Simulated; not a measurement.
# Sc₂CCl₂: projected density of states

Sc₂CCl₂, trigonal, space group P3̄m1 (No. 164), with a = 3.444 Å and c = 10.071 Å. Computed with LDA (a plane-wave cutoff of 420 eV and 12 × 12 × 4 k-points). The curves are smoothed (Gaussian, σ = 0.1 eV). Zero is the top of the valence band.

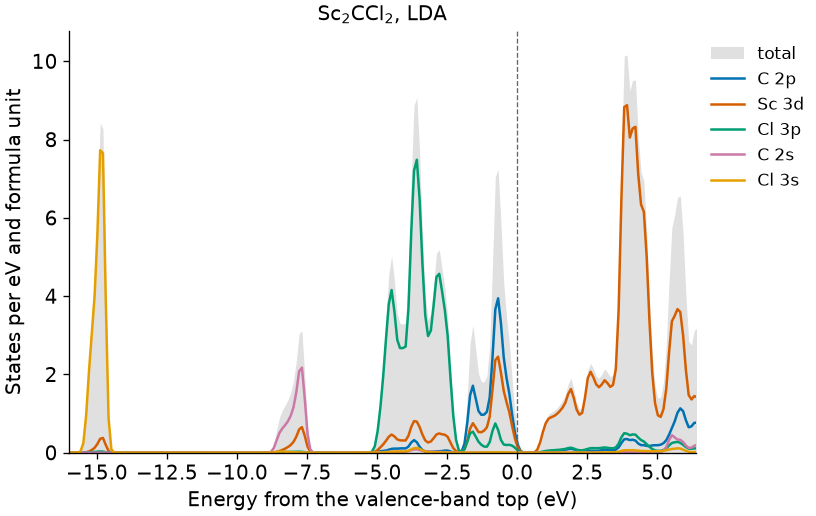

## Read from the plot

1. Which shell gives the states between −15.4 and −14.7 eV, and how many electrons per formula unit do they hold?
2. How wide is the gap?
3. What are the highest filled states made of?

## Answers

1. Almost purely Cl 3s (90 %); 4 electrons.
2. About 0.8 eV.
3. A mix of C 2p (54 %) and Sc 3d (35 %), counted over the uppermost 1 eV.

LDA as a rule gives too small a gap. Whether Sc₂CCl₂ takes this structure at room conditions isn't tested here.

Measured cost: 2.7 s on 8 threads of Arm Neoverse V2, shared host (SCF, fields at the nuclei and DOS, LDA, Sc2CCl2, 5 atoms, k-mesh 12×12×4, cutoff 420 eV, dense mesh 12×12×4).
